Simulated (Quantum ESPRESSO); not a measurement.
# Angle-resolved view of monolayer T-GeI2

Aim: the bands that angle-resolved photoemission would see on monolayer T-GeI2, and the vacuum level.

Program: Quantum ESPRESSO 7.5. Level of theory: DFT, PBEsol, plane waves, ultrasoft GBRV pseudopotentials, scalar-relativistic, in the first sound run; inputs show where later runs differ. Results are calculated unless marked as measured.

The database entry behind the starting cell has ideal inner coordinates that were not refined, so it need not match the best structure at ambient conditions.

## (1) The starting structure

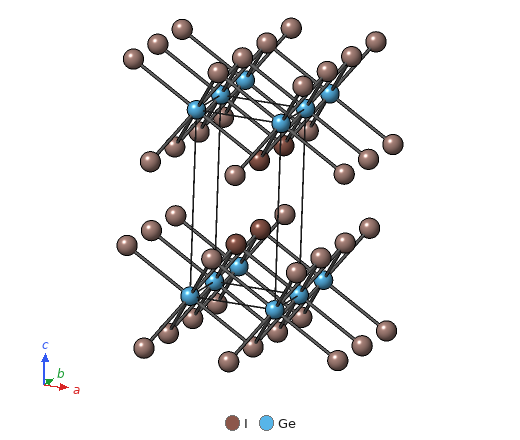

The starting structure, seen slightly off an axis (iodine brown, germanium blue). 1×2×1 cells are drawn. Some periodic images of atoms are drawn too.

## (2) The crystal that the slab is cut from

The crystal itself, as given and without relaxation, is the reference for what the surface changes.

Input file scf.in:

```
&control
  calculation = 'scf'
  prefix = 'pes'
  outdir = './tmp'
  pseudo_dir = './pp'
  tprnfor = .true.
  tstress = .true.
/
&system
  ibrav = 0
  nat = 3
  ntyp = 2
  ecutwfc = 40.0
  ecutrho = 200.0
  occupations = 'smearing'
  nbnd = 18
  smearing = 'fd'
  degauss = 0.00147
/
&electrons
  conv_thr = 1.8e-08
  mixing_beta = 0.5
  electron_maxstep = 120
/
ATOMIC_SPECIES
I 126.9045 i_pbesol_v1.uspp.F.UPF
Ge 72.6300 ge_pbesol_v1.4.uspp.F.UPF
CELL_PARAMETERS angstrom
 4.130000000 0.000000000 0.000000000
 -2.065000000 3.576684918 0.000000000
 0.000000000 0.000000000 6.790000000
ATOMIC_POSITIONS crystal
I 0.666666667 0.333333333 0.750000000
I 0.333333333 0.666666667 0.250000000
Ge 0.000000000 0.000000000 0.000000000
K_POINTS automatic
6 6 4 0 0 0
```

Started as:

```
OMP_NUM_THREADS=1 mpirun -n 4 pw.x -nk 4 -in scf.in > scf.out
```

Output:

```text
Program PWSCF v.7.5 starts

     This program is part of the open-source Quantum ESPRESSO suite
     for quantum simulation of materials; please cite
         "P. Giannozzi et al., J. Phys.:Condens. Matter 21 395502 (2009);
         "P. Giannozzi et al., J. Phys.:Condens. Matter 29 465901 (2017);
         "P. Giannozzi et al., J. Chem. Phys. 152 154105 (2020);
          URL
     in publications or presentations arising from this work. More details at

     Parallel version (MPI & OpenMP), running on       4 processor cores
     Number of MPI processes:                 4
     Threads/MPI process:                     1

     MPI processes distributed on     1 nodes
     12383 MiB available memory on the printing compute node when the environment starts

     Current dimensions of program PWSCF are:
     Max number of different atomic species (ntypx) = 10
     Max number of k-points (npk) =  40000
     Max angular momentum in pseudopotentials (lmaxx) =  4
     Message from routine setup:
     using ibrav=0 with symmetry is DISCOURAGED, use correct ibrav instead

     K-points division:     npool     =       4
     Subspace diagonalization in iterative solution of the eigenvalue problem:
     a serial algorithm will be used

     G-vector sticks info
     --------------------
     sticks:   dense  smooth     PW     G-vecs:    dense   smooth      PW
     Sum         847     673    199                32451    23139    3791

     Using Slab Decomposition

     bravais-lattice index     =            0
     lattice parameter (alat)  =       7.8046  a.u.
     unit-cell volume          =     676.8573 (a.u.)^3
     number of atoms/cell      =            3
     number of atomic types    =            2
     number of electrons       =        28.00
     number of Kohn-Sham states=           18
     kinetic-energy cutoff     =      40.0000  Ry
     charge density cutoff     =     200.0000  Ry
     scf convergence threshold =      1.8E-08
     mixing beta               =       0.5000
     number of iterations used =            8  plain     mixing
     Exchange-correlation= SLA  PW   PSX  PSC
                           (   1   4  10   8   0   0   0)

     celldm(1)=   7.804569  celldm(2)=   0.000000  celldm(3)=   0.000000
     celldm(4)=   0.000000  celldm(5)=   0.000000  celldm(6)=   0.000000

     crystal axes: (cart. coord. in units of alat)
               a(1) = (   1.000000   0.000000   0.000000 )
               a(2) = (  -0.500000   0.866025   0.000000 )
               a(3) = (   0.000000   0.000000   1.644068 )

     reciprocal axes: (cart. coord. in units 2 pi/alat)
               b(1) = (  1.000000  0.577350 -0.000000 )
               b(2) = (  0.000000  1.154701  0.000000 )
               b(3) = (  0.000000 -0.000000  0.608247 )

     PseudoPot. # 1 for I  read from file:
     ./pp/i_pbesol_v1.uspp.F.UPF
     Pseudo is Ultrasoft + core correction, Zval =  7.0
     Generated by new atomic code, or converted to UPF format
     Using radial grid of  893 points,  6 beta functions with:
                l(1) =   0
                l(2) =   0
                l(3) =   1
                l(4) =   1
                l(5) =   2
                l(6) =   2
     Q(r) pseudized with  8 coefficients,  rinner =    1.500   1.500   1.500
                                                       1.500   1.500

     PseudoPot. # 2 for Ge read from file:
     ./pp/ge_pbesol_v1.4.uspp.F.UPF
     Pseudo is Ultrasoft + core correction, Zval = 14.0
     Generated by new atomic code, or converted to UPF format
     Using radial grid of  873 points,  6 beta functions with:
                l(1) =   0
                l(2) =   0
                l(3) =   1
                l(4) =   1
                l(5) =   2
                l(6) =   2
     Q(r) pseudized with  8 coefficients,  rinner =    1.400   1.400   1.400
                                                       1.400   1.400

     atomic species   valence    mass     pseudopotential
     I                 7.00   126.90450     I ( 1.00)
     Ge               14.00    72.63000     Ge( 1.00)

     12 Sym. Ops., with inversion, found

   Cartesian axes

     site n.     atom                  positions (alat units)
         1        I      tau(   1) = (   0.5000000   0.2886751   1.2330508  )
         2        I      tau(   2) = (  -0.0000000   0.5773503   0.4110169  )
         3        Ge     tau(   3) = (   0.0000000   0.0000000   0.0000000  )

     number of k points=    24  Fermi-Dirac smearing, width (Ry)=  0.0015
                       cart. coord. in units 2pi/alat
        k(    1) = (   0.0000000   0.0000000   0.0000000), wk =   0.0138889
        k(    2) = (   0.0000000   0.0000000   0.1520619), wk =   0.0277778
        k(    3) = (   0.0000000   0.0000000  -0.3041237), wk =   0.0138889
        k(    4) = (   0.0000000   0.1924501   0.0000000), wk =   0.0833333
        k(    5) = (   0.0000000   0.1924501   0.1520619), wk =   0.0833333
        k(    6) = (   0.0000000   0.1924501  -0.3041237), wk =   0.0833333
        k(    7) = (   0.0000000   0.3849002   0.0000000), wk =   0.0833333
        k(    8) = (   0.0000000   0.3849002   0.1520619), wk =   0.0833333
        k(    9) = (   0.0000000   0.3849002  -0.3041237), wk =   0.0833333
        k(   10) = (   0.0000000  -0.5773503   0.0000000), wk =   0.0416667
        k(   11) = (   0.0000000  -0.5773503   0.1520619), wk =   0.0833333
        k(   12) = (   0.0000000  -0.5773503  -0.3041237), wk =   0.0416667
        k(   13) = (   0.1666667   0.2886751   0.0000000), wk =   0.0833333
        k(   14) = (   0.1666667   0.2886751   0.1520619), wk =   0.1666667
        k(   15) = (   0.1666667   0.2886751  -0.3041237), wk =   0.0833333
        k(   16) = (   0.1666667   0.4811252   0.0000000), wk =   0.1666667
        k(   17) = (   0.1666667   0.4811252   0.1520619), wk =   0.1666667
        k(   18) = (   0.1666667   0.4811252  -0.3041237), wk =   0.1666667
        k(   19) = (   0.3333333   0.5773503   0.0000000), wk =   0.0277778
        k(   20) = (   0.3333333   0.5773503   0.1520619), wk =   0.0555556
        k(   21) = (   0.3333333   0.5773503  -0.3041237), wk =   0.0277778
        k(   22) = (   0.0000000   0.1924501  -0.1520619), wk =   0.0833333
        k(   23) = (   0.0000000   0.3849002  -0.1520619), wk =   0.0833333
        k(   24) = (  -0.1666667   0.4811252  -0.1520619), wk =   0.1666667

     Dense  grid:    32451 G-vectors     FFT dimensions: (  36,  36,  60)

     Smooth grid:    23139 G-vectors     FFT dimensions: (  32,  32,  54)

     Estimated max dynamical RAM per process >      55.03 MB

[...]
Davidson diagonalization with overlap
     ethr =  3.95E-05,  avg # of iterations =  5.4

     total cpu time spent up to now is        1.7 secs

     total energy              =    -343.51630224 Ry
     estimated scf accuracy    <       0.00989414 Ry

     iteration #  2     ecut=    40.00 Ry     beta= 0.50
     Davidson diagonalization with overlap
     ethr =  3.53E-05,  avg # of iterations =  2.0

     total cpu time spent up to now is        2.2 secs

     total energy              =    -343.51760975 Ry
     estimated scf accuracy    <       0.00318603 Ry

     iteration #  3     ecut=    40.00 Ry     beta= 0.50
     Davidson diagonalization with overlap
     ethr =  1.14E-05,  avg # of iterations =  2.0

     total cpu time spent up to now is        2.6 secs

     total energy              =    -343.51825603 Ry
     estimated scf accuracy    <       0.00074460 Ry

     iteration #  4     ecut=    40.00 Ry     beta= 0.50
     Davidson diagonalization with overlap
     ethr =  2.66E-06,  avg # of iterations =  2.0

     total cpu time spent up to now is        3.1 secs

     total energy              =    -343.51835388 Ry
     estimated scf accuracy    <       0.00004499 Ry

     iteration #  5     ecut=    40.00 Ry     beta= 0.50
     Davidson diagonalization with overlap
     ethr =  1.61E-07,  avg # of iterations =  4.0

     total cpu time spent up to now is        3.6 secs

     total energy              =    -343.51836346 Ry
     estimated scf accuracy    <       0.00000067 Ry

     iteration #  6     ecut=    40.00 Ry     beta= 0.50
     Davidson diagonalization with overlap
     ethr =  2.40E-09,  avg # of iterations =  2.7

     total cpu time spent up to now is        4.2 secs

     total energy              =    -343.51836379 Ry
     estimated scf accuracy    <       0.00000014 Ry

     iteration #  7     ecut=    40.00 Ry     beta= 0.50
     Davidson diagonalization with overlap
     ethr =  5.05E-10,  avg # of iterations =  2.0

     total cpu time spent up to now is        4.6 secs

     End of self-consistent calculation

          k = 0.0000 0.0000 0.0000 (  2875 PWs)   bands (ev):

   -19.3987 -19.3987 -19.3927 -19.3902 -19.3902  -8.5965  -7.5046  -2.2530
     3.4770   3.4770   3.6227   3.6299   3.6299   3.6644   6.8996   7.5046
     7.5046  11.1617

          k = 0.0000 0.0000 0.1521 (  2900 PWs)   bands (ev):

   -19.3987 -19.3987 -19.3927 -19.3902 -19.3902  -8.5286  -7.6212  -2.0494
     2.6509   3.4231   3.4231   3.7064   3.7064   4.4804   6.7862   7.4132
     7.4132  11.3719

          k = 0.0000 0.0000-0.3041 (  2870 PWs)   bands (ev):

   -19.3987 -19.3987 -19.3927 -19.3902 -19.3902  -8.4410  -7.7556  -1.8248
     2.1497   3.3896   3.3896   3.7631   3.7631   4.8144   6.6709   7.3249
     7.3249  11.0915

          k = 0.0000 0.1925 0.0000 (  2869 PWs)   bands (ev):

   -19.3997 -19.3984 -19.3922 -19.3903 -19.3897  -8.4017  -7.4114  -2.2997
     1.7606   2.6198   2.8323   3.7223   3.8501   4.7541   7.1210   7.7762
     7.8918  10.7824

          k = 0.0000 0.1925 0.1521 (  2890 PWs)   bands (ev):

   -19.3997 -19.3984 -19.3922 -19.3903 -19.3897  -8.3376  -7.5148  -2.1819
     2.0146   2.6056   2.9197   3.1256   3.7086   4.6302   7.5133   7.8919
     8.0515  10.9506

          k = 0.0000 0.1925-0.3041 (  2888 PWs)   bands (ev):

   -19.3997 -19.3984 -19.3922 -19.3903 -19.3897  -8.2527  -7.6389  -2.0333
     2.0368   2.4547   2.9314   2.9485   3.7062   4.7473   7.4037   7.7877
     8.2616  10.6398

          k = 0.0000 0.3849 0.0000 (  2886 PWs)   bands (ev):

   -19.4019 -19.3980 -19.3918 -19.3899 -19.3884  -7.9067  -7.2510  -2.6695
     0.7709   1.5913   2.2051   3.2792   3.7222   4.2721   7.3587   8.0815
     8.8401   9.6952

          k = 0.0000 0.3849 0.1521 (  2892 PWs)   bands (ev):

   -19.4019 -19.3980 -19.3918 -19.3899 -19.3884  -7.8604  -7.3088  -2.7046
     0.9476   1.8635   2.2856   2.9930   3.5524   3.8155   7.7784   8.3433
     9.2228  10.0171

          k = 0.0000 0.3849-0.3041 (  2884 PWs)   bands (ev):

[...]
8.4397   9.9809

          k = 0.0000-0.5774 0.0000 (  2902 PWs)   bands (ev):

[...]
9.2523   9.4632

          k = 0.0000-0.5774 0.1521 (  2898 PWs)   bands (ev):

[...]
8.5494   9.5674

          k = 0.0000-0.5774-0.3041 (  2896 PWs)   bands (ev):

[...]
8.6411   9.6642

          k = 0.1667 0.2887 0.0000 (  2880 PWs)   bands (ev):

[...]
8.3215  10.7673

          k = 0.1667 0.2887 0.1521 (  2882 PWs)   bands (ev):

[...]
8.6781  10.5529

          k = 0.1667 0.2887-0.3041 (  2896 PWs)   bands (ev):

[...]
8.6881  10.3684

          k = 0.1667 0.4811 0.0000 (  2897 PWs)   bands (ev):

[...]
9.2024  10.1117

          k = 0.1667 0.4811 0.1521 (  2889 PWs)   bands (ev):

[...]
9.0306  10.2649

          k = 0.1667 0.4811-0.3041 (  2902 PWs)   bands (ev):

[...]
8.4829  10.3904

          k = 0.3333 0.5774 0.0000 (  2880 PWs)   bands (ev):

[...]
9.2834  11.1312

          k = 0.3333 0.5774 0.1521 (  2883 PWs)   bands (ev):

[...]
8.9137  11.4178

          k = 0.3333 0.5774-0.3041 (  2922 PWs)   bands (ev):

   -19.4006 -19.4006 -19.3904 -19.3891 -19.3891  -7.2739  -7.2739  -3.1396
     0.6682   0.6682   1.0394   3.4707   3.4707   4.7244   7.8168   7.8168
     8.5329  11.9079

          k = 0.0000 0.1925-0.1521 (  2890 PWs)   bands (ev):

   -19.3997 -19.3984 -19.3922 -19.3903 -19.3897  -8.3362  -7.5176  -2.1556
     1.7413   2.5231   2.8417   3.4946   3.8507   4.9023   7.0806   7.6756
     8.0454  10.5263

          k = 0.0000 0.3849-0.1521 (  2892 PWs)   bands (ev):

   -19.4019 -19.3980 -19.3918 -19.3899 -19.3883  -7.8495  -7.3268  -2.6205
     0.5570   1.7456   2.2548   3.4994   3.6208   4.2663   7.4666   8.0901
     8.1778   9.7310

          k =-0.1667 0.4811-0.1521 (  2889 PWs)   bands (ev):

   -19.4020 -19.3987 -19.3912 -19.3897 -19.3881  -7.5208  -7.2542  -2.9754
     0.4431   1.4586   1.7012   2.8454   3.3681   4.4450   7.8068   8.3191
     8.7330  10.1421

     the Fermi energy is     6.1621 ev

!    total energy              =    -343.51836382 Ry
     estimated scf accuracy    <          7.9E-09 Ry
     smearing contrib. (-TS)   =      -0.00000000 Ry
     internal energy E=F+TS    =    -343.51836382 Ry

     The total energy is F=E-TS. E is the sum of the following terms:
     one-electron contribution =    -185.27161530 Ry
     hartree contribution      =     110.95857764 Ry
     xc contribution           =    -153.33627674 Ry
     ewald contribution        =    -115.86904943 Ry

     convergence has been achieved in   7 iterations

     Forces acting on atoms (cartesian axes, Ry/au):

     atom    1 type  1   force =    -0.00000000   -0.00000000   -0.01154658
     atom    2 type  1   force =     0.00000000    0.00000000    0.01154658
     atom    3 type  2   force =     0.00000000    0.00000000    0.00000000

     Total force =     0.016329     Total SCF correction =     0.000242

     Computing stress (Cartesian axis) and pressure

          total   stress  (Ry/bohr**3)                   (kbar)     P=       18.24
   0.00012475   0.00000000   0.00000000           18.35        0.00        0.00
   0.00000000   0.00012475  -0.00000000            0.00       18.35       -0.00
   0.00000000   0.00000000   0.00012241            0.00        0.00       18.01

     XML data file, charge density, pseudopotentials, collected wavefunctions

     Called by init_run:

     Called by electrons:

     Called by c_bands:

     Called by *egterg:

     Called by h_psi:
                                        0.00s GPU  (     215 calls)

     General routines

     Parallel routines

=------------------------------------------------------------------------------=
   JOB DONE.
=------------------------------------------------------------------------------=
```

Wall time 5.9 s (4 MPI ranks of Arm Neoverse V1, shared host).

Numbers from this step:

```yaml
free_energy: -4673.8054 eV
fermi_energy: 6.162 eV
pressure: 1.824 GPa
gap_on_the_k_mesh: 1.769 eV
```

At this level the gap is 1.77 eV on the k-mesh of the self-consistent run, which can miss the band edges.

(Part 1 of 6 ends here.)

[Logs are printed without paths, hosts, clocks, repeated set-up lines and the standing remarks that a program may print on its own settings, such as how far it seeks lower states.]

[Hosts, paths, dates, database ids (printed as entryN), source tags and the programs' standing remarks are cut or masked in the printed files.]

[Maps of the electrostatic potential energy from the unnamed code leave out the sawtooth potential of an applied field or a dipole correction, so their vacuum need not be flat; work functions include it.]
